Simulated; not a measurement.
# Ta: thermal expansion from first principles

Ta (space group Im3̄m, No. 229), with a = 3.282 Å. Computed with PBEsol phonons from the program in the quasi-harmonic approximation.

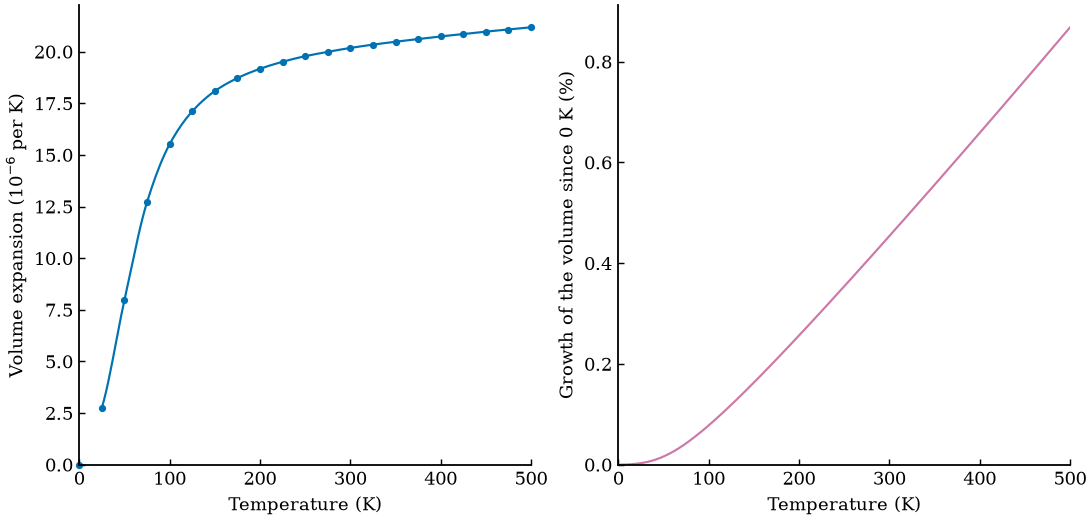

At 300 K the volume grows by 20.2 × 10⁻⁶ per kelvin, which is 6.7 × 10⁻⁶ for a length. From 0 to 500 K the volume grows by 0.87 % in all. The quasi-harmonic approximation behind this lets the phonons depend on the volume and on nothing else, which fails near melting.

Cost of the run (DFPT phonons, PBEsol, Ta, 1 atom, k-mesh 20×20×20, cutoff 420 eV, q-mesh 4×4×4): 73 s of wall time on 8 threads of Arm Neoverse V1, shared host.
